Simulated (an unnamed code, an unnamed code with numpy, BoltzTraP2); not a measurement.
## BAs: polar coupling, polarons and model mobilities

Wanted: Fröhlich constants, polaron energies and a first estimate of mobilities in BAs.

Method: DFT LDA, scalar-relativistic, plane waves, PAW, in the unnamed code.

Experimental background.

“Basic Physical Properties of Cubic Boron Arsenide” (2019, arxiv:1911.11281) reports for BAs, zinc blende, by UV-visible absorption (single crystal grown by chemical vapor transport, 300 K): band gap (indirect optical gap from absorption edge) 1.82 eV [room-temperature optical absorption edge, not a zero-temperature fundamental gap].

Report form: the programs' logs are mostly left out.

**1. The structure**

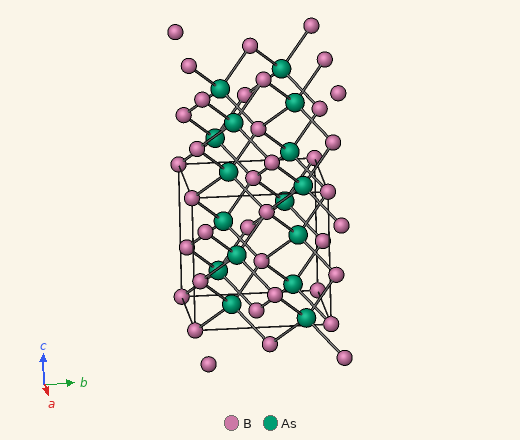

Start, viewed slightly off an axis; boron pink, arsenic teal. 2×1×2 cells are drawn. This picture shows the conventional cell, with its axes. Bonds to atoms that aren't drawn are left out. Some periodic images of atoms are drawn too.

Coordinates:

```cif
data_structure
_symmetry_space_group_name_H-M 'F-43m'
_symmetry_Int_Tables_number 216
_cell_length_a 4.7770
_cell_length_b 4.7770
_cell_length_c 4.7770
_cell_angle_alpha 90.000
_cell_angle_beta 90.000
_cell_angle_gamma 90.000
_cell_volume 109.01
loop_
_atom_site_label
_atom_site_type_symbol
_atom_site_symmetry_multiplicity
_atom_site_Wyckoff_symbol
_atom_site_fract_x
_atom_site_fract_y
_atom_site_fract_z
_atom_site_occupancy
B1 B 4 a 0.00000 0.00000 0.00000 1
As1 As 4 c 0.25000 0.25000 0.25000 1
```

**2. The cell as tabulated**

The cell keeps its given size, so that the results do not carry the functional's error in volume. Symmetry or small forces leave the ions in place.

Input file input.yaml:

```yaml
crystal:
  lattice:
    - [0.0, 2.3885, 2.3885]
    - [2.3885, 0.0, 2.3885]
    - [2.3885, 2.3885, 0.0]
  atoms:
    - { symbol: B, position: [0.0, 0.0, 0.0] }
    - { symbol: As, position: [0.75, 0.75, 0.75] }
kpoints:
  mp_grid: { grid: [10, 10, 10] }
hamiltonian:
  xc: lda
scf:
  occupations: { method: gaussian, width: 0.02 }
output:
  forces: true
  stress: true
  eigenvalues: true
  populations: true
```

Launch:

```bash
dft run input.yaml --threads 4 --pin off --max-ram 9216MiB --backend cpu --events-out ev --progress --plain --runs-dir out
```

Run time: 0.74 s. Hardware: 4 threads of Arm Neoverse V1, shared host; peak memory 0.3 GiB; 2.2 s of CPU time.

Numbers from this step:

```
free energy                         : -4923.5192 eV
pressure                            : -3.928 GPa
energy per atom                     : -2461.7596 eV
volume per atom                     : 13.63 Å³
VBM k                               : 0, 0, 0
CBM k                               : 0, 0.4, 0.4
gap on the ground-state mesh        : 1.129 eV
direct gap on the ground-state mesh : 3.253 eV
```

At this level the gap is 1.13 eV on the k-mesh of the self-consistent run, which can miss the band edges.

**3. Curvature at the band edges**

Central differences along 13 directions give the curvature at each extremum. Two step lengths are used, which the caption names.

input.yaml, the sections that differ from step 2:

```yaml
scf:
  occupations: { method: gaussian, width: 0.01 }
  n_extra_bands: 8
output:
  eigenvalues: true
  eigenstates:
    kpoints:
      - [0.0, 0.400286844, 0.400286844]
      - [0.0, 0.403327977, 0.403327977]
      - [0.003041133, 0.400286844, 0.403327977]
      - [0.003041133, 0.403327977, 0.400286844]
      - [0.002150406, 0.40243725, 0.404587655]
      - [-0.002150406, 0.40243725, 0.400286844]
      - [0.002150406, 0.404587655, 0.40243725]
      - [-0.002150406, 0.400286844, 0.40243725]
      [... 98 more points cut here ...]
checkpoint:
  read: start.run
  write: ck
  compress: false
  write_wavefunctions: false
  write_every: 100000
# crystal, kpoints, hamiltonian: as in step 2
```

It took 1.4 s on 4 threads; peak memory 0.29 GiB.

This step gave:

```
gap                             : 1.129 eV
least direct gap at the extrema : 3.253 eV
```

Principal masses from central differences at 0.008 and 0.03 1/Å; none where several bands meet, where no mass tensor could be fitted or where the gap at the point is too small for a parabola. Band extrema:

```csv
band,point,k1,k2,k3,valleys in the zone,degeneracy,E - E_VBM (eV),direct gap there (eV),m1 (m_e),m2 (m_e),m3 (m_e),DOS mass of one valley (m_e),conductivity mass (m_e),non-parabolicity (1/eV)
conduction,Γ-X 0.80,0,0.4003,0.4003,6,1,1.129,4.974,0.214,0.214,1.11,0.371,0.293,-
valence,Γ,0,0,0,1,3,0,3.253,-,-,-,-,-,-
```

The refined gap is 1.129 eV, within a few meV of the value on the ground-state mesh. The valence top is threefold here, which spin–orbit coupling would split.

**4. Deformation potentials**

Levels of different cells share no zero. Differences between bands need none; single edges are taken against the potential at the nuclei and a deep semicore band.

This step: DFT LDA, scalar-relativistic, plane waves, PAW (unnamed code with numpy post-processing).

This step gave:

- bulk modulus: 131 GPa
- conduction volume potential: -0.461 eV, from the deepest semicore band
- valence volume potential: -1.328 eV, from the deepest semicore band
- C11: 269.7 GPa
- C12: 61.4 GPa
- C44: 147.6 GPa
- shear deformation potential b: -3.225 eV (Bir-Pikus, valence band at Γ)
- shear deformation potential d: -4.333 eV (Bir-Pikus, valence band at Γ)
- Ξu of the Δ valleys: 12.98 eV, Herring-Vogt Xi_u of that conduction valley
- effective acoustic potentials: 8.23, 6.93 eV, electrons and holes, as the scattering model takes them: the volume part, with a shear part where a uniaxial potential or b and d were obtained; below cubic symmetry the r.m.s. over the strain directions that were run, each counted once
- volume deformation potential of the gap: 0.866 eV, dE_gap/dlnV
- pressure coefficient of the gap: -6.6 meV/GPa

Central differences at +-0.005; hydro per unit volume strain; trig: xy = yz = xz; mean over a degenerate set; potential at the nuclei: smooth potential under a Gaussian of 0.2 Å, mean over atoms; neither reference gives absolute potentials. Deformation, by row:

```csv
strain,band,point,kx (Å⁻¹),ky (Å⁻¹),kz (Å⁻¹),"dE/d(strain), from the electrostatic potential at the nuclei (eV)",the same from the deepest semicore band (eV),lowest branch less the mean (eV),highest branch less the mean (eV)
hydro,conduction,Γ-X 0.80,1.053,0,0,1.558,-0.461,-,-
hydro,valence,Γ,0,0,0,0.691,-1.328,0,0
zz,conduction,Γ-X 0.80,1.053,0,0,-2.772,-4.779,-,-
zz,conduction,Γ-X 0.80,0,0,1.053,10.21,8.204,-,-
zz,valence,Γ,0,0,0,0.689,-1.318,-6.45,3.225
trig,conduction,Γ-X 0.80,1.053,0,0,0.053,0.048,-,-
trig,valence,Γ,0,0,0,0.007,0.002,-15.01,7.505
```

One per cent more volume, by uniform scaling, moves the gap of 1.13 eV by +9 meV.

**5. Linear response at Γ**

The response to fields and displacements at Γ gives ε∞, the Born charges and the optical modes.

This step: DFT LDA, scalar-relativistic, plane waves, PAW (unnamed code).

input.yaml, the sections that differ from step 3:

```yaml
scf:
  occupations: { method: fixed }
output:
  eigenvalues: true
phonons:
  method: dfpt
  dielectric: true
  rigid_motions: translations
# crystal, kpoints, hamiltonian: as in step 3
# checkpoint: removed
```

It took 15 s on 4 threads; peak memory 0.53 GiB.

Numbers from this step:

```yaml
cbm_k: 0.4, 0, 0.4
gamma_frequencies: 0, 0, 0, 680.2, 680.2, 680.2 cm⁻¹ (negative: imaginary), no LO-TO term
point_group: -43m
```

ε∞:

```
9.77 0.00 0.00
0.00 9.77 0.00
0.00 0.00 9.77
```

ε₀ (ions relaxed, fixed cell):

```
9.86 0.00 0.00
0.00 9.86 0.00
0.00 0.00 9.86
```

Born charge (rows field, columns displacement) (e), principal values of the symmetric part by kind of site:

```csv
atom,atoms with these values,low,middle,high,mean
B1,1,-0.4582,-0.4582,-0.4582,-0.4582
As2,1,0.4582,0.4582,0.4582,0.4582
```

In full for As2:

```
0.4582 0.0000 0.0000
0.0000 0.4582 0.0000
0.0000 0.0000 0.4582
```

Transverse modes. Infrared lines, with heights relative to the strongest:

```csv
position (cm⁻¹),label,"IR intensity ((D/A)^2/amu), degenerate modes summed, relative"
680,T2,100
```

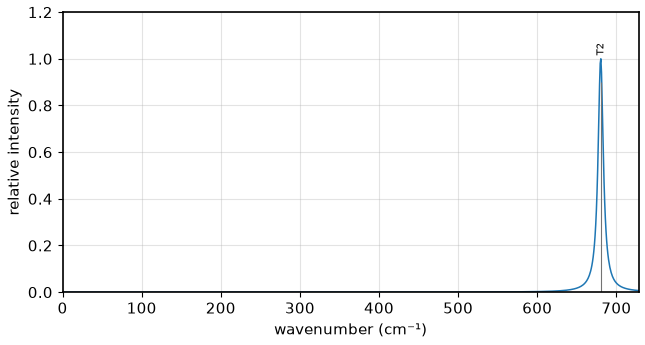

The infrared spectrum, broadened with Lorentzians of width 8 cm⁻¹; bars mark the lines.

No LO-TO term; unit eigenvectors of the mass-weighted matrix. Modes at Γ, with each element's share of the kinetic energy:

```csv
mode,frequency (cm⁻¹),symmetry,B %,As %
1,0.0,T2,13,87
2,0.0,T2,13,87
3,0.0,T2,13,87
4,680.2,T2,87,13
5,680.2,T2,87,13
6,680.2,T2,87,13
```

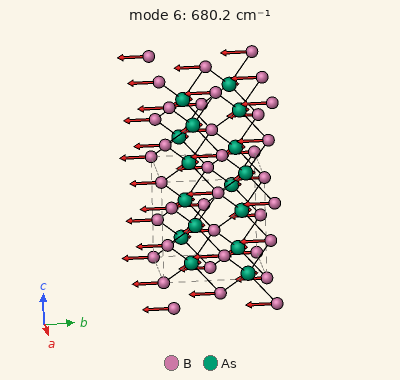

Displacement patterns of mode 6 at Γ; arrows are exaggerated. Bonds to atoms that aren't drawn are left out. 2×1×2 conventional cells are drawn. Some periodic images of atoms are drawn too.

The ions add only 0.09 to the dielectric constant, as the Born charges are small.

**6. Polaron and mobility models**

The masses and dielectric data now enter closed formulas: Feynman's polaron for polar coupling, and, with the potentials and the stiffness, relaxation times for acoustic, polar and impurity scattering.

This step: DFT LDA, scalar-relativistic, plane waves, PAW (unnamed code with numpy post-processing).

Numbers from this step:

* electron hydrogenic level: 41 meV, effective-mass donor or acceptor, conductivity mass and static constant
* electron bohr radius: 17.8 Å
* hole hydrogenic level: 39 meV, effective-mass donor or acceptor, conductivity mass and static constant
* hole bohr radius: 18.7 Å
* Fröhlich estimate of the gap shift: -1.2 meV, zero-point, weak-coupling estimate
* Wannier exciton binding: 20.3, 20 meV, with eps_inf and with eps_static

Parabolic valleys; elastic rates added, polar scattering with in-scattering (Rode's ladder). Electrons at 300 K, model:

```csv
n = N_ionised (cm^-3),mobility (cm²/Vs),|S| (uV/K),conductivity (S/cm),power factor (uW/cm K²)
1.00e15,3650,1075,0.584,0.674
1.00e16,3000,893,4.8,3.83
1.00e17,1790,727,28.7,15.2
1.00e18,740,565,119,37.8
1.00e19,340,363,545,71.7
1.00e20,251,149,4030,89.5
```

Parabolic valleys; elastic rates added, polar scattering with in-scattering (Rode's ladder). Holes at 300 K, model:

```csv
n = N_ionised (cm^-3),mobility (cm²/Vs),|S| (uV/K),conductivity (S/cm),power factor (uW/cm K²)
1.00e15,4710,1024,0.755,0.792
1.00e16,3780,844,6.05,4.31
1.00e17,2140,680,34.3,15.8
1.00e18,830,518,133,35.7
1.00e19,350,320,562,57.3
1.00e20,195,124,3120,48.3
```

Isotropic Froehlich model, one effective LO mode; binding, v, w, mass and radius near 0 K, while the mobility takes v and w at 300 K. Polarons, by row:

```csv
carrier,Froehlich alpha,alpha hw (meV),Feynman binding energy (meV),v,w,model mass v²/w² (band masses),radius (Å),Hellwarth mobility at 300 K (cm²/Vs)
electron,0.00695,0.589,0.591,2.95,2.95,1,341,32600
hole,0.00721,0.61,0.613,2.95,2.95,1,323,33100
```

300 K, model. Mobility against carriers; values in cm²/Vs:

```csv
carriers (cm^-3),"electron, mobility","hole, mobility"
1.0e15,3650,4710
1.0e16,3000,3780
1.0e17,1790,2140
1.0e18,740,830
1.0e19,340,350
1.0e20,251,195
```

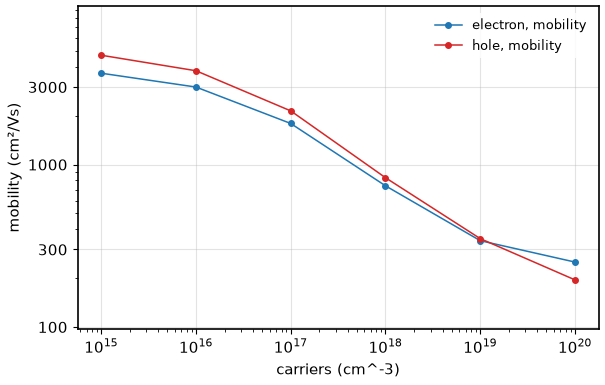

Mobility against carriers.

Models at n = N_ionised = 1e16 cm^-3; no intervalley or optical deformation scattering. Electron mobility against temperature; values in cm²/Vs:

```csv
temperature (K),Hellwarth polaron,acoustic,polar optical,impurity,total
100,8.9e6,21600,7.1e7,12600,6050
150,4.9e5,11700,2.8e6,20100,5420
200,1.2e5,7620,5.3e5,28200,4490
300,32600,4150,91200,46200,3000
400,17400,2690,35200,66000,2110
500,12000,1930,19400,87400,1570
700,7790,1160,9840,1.3e5,983
```

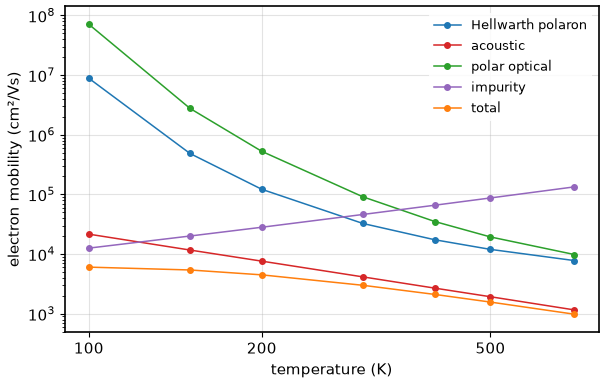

Electron mobility, plotted against temperature.

Models at n = N_ionised = 1e16 cm^-3; no intervalley or optical deformation scattering. The hole mobility by temperature; values in cm²/Vs:

```csv
temperature (K),Hellwarth polaron,acoustic,polar optical,impurity,total
100,9.0e6,28600,7.2e7,13600,7090
150,4.9e5,15600,2.8e6,21600,6590
200,1.2e5,10100,5.4e5,30400,5560
300,33100,5510,92300,49800,3780
400,17600,3580,35700,71300,2670
500,12200,2560,19700,94400,1990
700,7910,1550,9960,1.4e5,1250
```

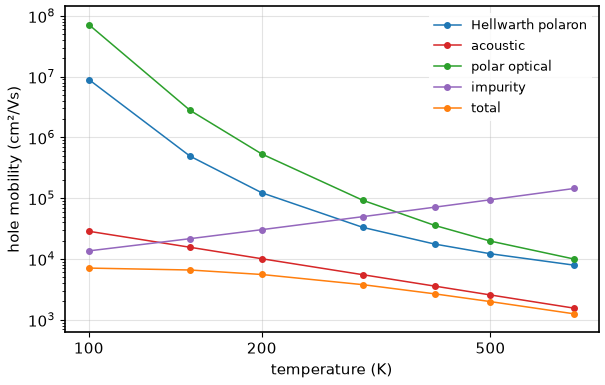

Hole mobility against temperature.

Formulas: α = (e²/4πε₀ħ)(1/ε∞ − 1/ε₀)√(m/2ħω) with the density-of-states mass of one valley; Feynman's variational v and w at temperature (Ōsaka), with Hellwarth's mobility on the conductivity mass; acoustic rate ∝ D² kT g(E)/C; Brooks–Herring impurities; elastic rates added at each energy, and the polar term solved with its in-scattering on Rode's ladder of energies E ± ħω; hydrogenic level 13.6 eV · m/ε₀² on the conductivity mass. The relaxation-time rows were computed again from the same inputs, since a first pass had left out the in-scattering and read low.

The models took:

| Item | Value |
| --- | --- |
| masses from | DFT LDA, scalar-relativistic, plane waves, PAW  |
| coupling from | DFT LDA, scalar-relativistic, plane waves, PAW  |
| ε∞ | 9.773  |
| ε static | 9.86  |
| LO energy | 84.71 meV, effective (Hellwarth-Biaggio B) |
| longitudinal modulus | 304.5 GPa |
| potential reference | deepest semicore band  |
| electron DOS mass | 0.371 m_e, one valley and band |
| electron conductivity mass | 0.293 m_e |
| electron valleys or bands | 6  |
| electron deformation potential | 8.23 eV (0.5 at least) |
| hole DOS mass | 0.399 m_e, one valley and band |
| hole conductivity mass | 0.279 m_e |
| hole valleys or bands | 3  |
| hole deformation potential | 6.93 eV (0.5 at least) |

**7. Outcome**

| Item | Value |
| --- | --- |
| electron polaron | α = 0.00695, binding 0.591 meV, Hellwarth mobility (polar modes) 32600 cm²/Vs at 300 K |
| hole polaron | α = 0.00721, binding 0.613 meV, Hellwarth mobility (polar modes) 33100 cm²/Vs at 300 K |
| electron mobility, model, 300 K, 1e17 cm⁻³ | 1790 cm²/Vs |
| hole mobility, model, 300 K, 1e17 cm⁻³ | 2140 cm²/Vs |
| electron hydrogenic level | 41 meV, effective-mass donor or acceptor, conductivity mass and static constant |
| electron bohr radius | 17.8 Å |
| hole hydrogenic level | 39 meV, effective-mass donor or acceptor, conductivity mass and static constant |
| hole bohr radius | 18.7 Å |
| Fröhlich estimate of the gap shift | -1.2 meV, zero-point, weak-coupling estimate |
| Wannier exciton binding | 20.3, 20 meV, with eps_inf and with eps_static |

**Reading.** The relaxation-time mobilities include in-scattering, computed again from the inputs after a first pass without it. Both carriers couple weakly to the polar modes (α under 1), and a band picture holds. Two models stand side by side: the polaron model dresses the carrier and counts polar modes alone, while the relaxation-time model keeps the bare mass and adds acoustic and impurity scattering, so their mobilities need not agree. Hellwarth's formula also reads low where kT is well under the phonon energy, by about 3kT/2ħω. For electrons at 300 K and 1e16 cm⁻³ the acoustic scattering limits the model's mobility. For holes at 300 K and 1e16 cm⁻³ the acoustic scattering limits the model's mobility. These are closed-form models on parabolic, isotropic bands, good for trends. They leave out intervalley, optical deformation and piezoelectric scattering, so where polar coupling is weak the mobilities can be several times too high, for holes up to ten times. Semilocal functionals usually give gaps that are too small, and light masses that are too light along with them. Spin–orbit coupling is left out, which can shift and split bands of the heavier elements. The cell is held at the given size, where this functional leaves a pressure of -3.9 GPa; gaps, masses and elastic constants belong to that cell.

Calculation against experiment:

| quantity | measured | LDA |
| --- | --- | --- |
| band gap (least gap) (eV) | 1.82 | 1.13 (-0.69 eV) |

Measured values from arxiv:1911.11281 (2019).

How well it matches: The band gap is off by -0.69 eV: a clear miss. Local and semilocal functionals usually give gaps below the measured ones. An optical gap can lie under the band gap by the exciton's binding. Zero-point and thermal motion shift the measured gap.

[Launcher and loader lines and one remark on files are left out of these logs.]

[Logs are printed without paths, hosts, clocks, repeated set-up lines and the standing remarks that a program may print on its own settings, such as how far it seeks lower states.]

[Hosts, paths, dates, database ids (printed as entryN), source tags and the programs' standing remarks are cut or masked in the printed files.]
